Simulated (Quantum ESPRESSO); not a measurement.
# Band structure of RbCl

RbCl (space group Fm3̄m, No. 225), with a = 6.579 Å. These bands were calculated in Quantum ESPRESSO with the PBE functional (a plane-wave cutoff of 680 eV). Dots are the computed points. Zero is the top of the valence band.

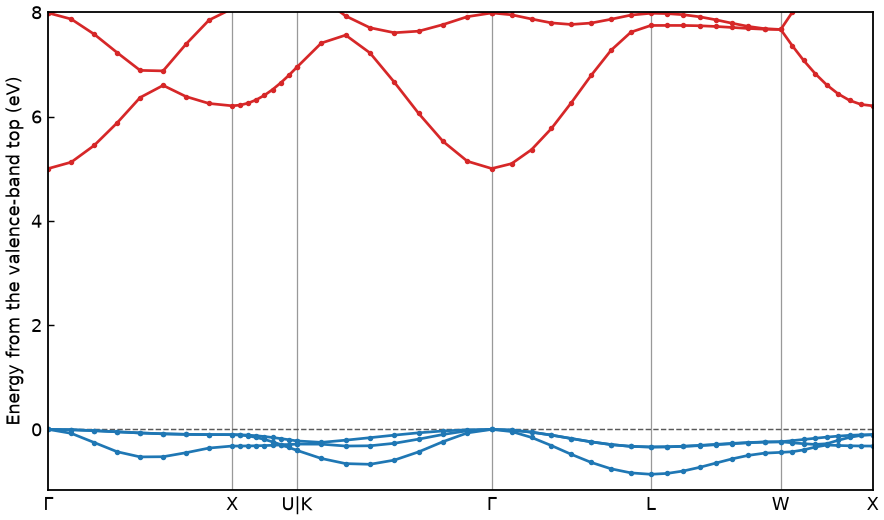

## Questions

1. Where on the path is the highest filled state?
2. Where is the bottom of the conduction band?
3. Is the gap on this path direct, and how large is it?

## Answers

1. At Γ.
2. At Γ.
3. Direct, 5.00 eV.

PBE as a rule gives too small a gap, so the measured one is probably larger.

Wall times in the study that this comes from, which may hold more runs than are used here (Quantum ESPRESSO's pw.x, PBE, RbCl, 2 atoms, cutoff 50 Ry), all on 4 MPI ranks of Arm Neoverse V2, shared host:

| run | k-mesh | wall time |
| --- | --- | --- |
| SCF | 6×6×6 | 2.9 s |
| bands at fixed density | – | 3.4 s |

Each time is that of one step. Some steps read the files of earlier runs, which need not all be listed here.

[This study's Quantum ESPRESSO runs used version 7.5.]
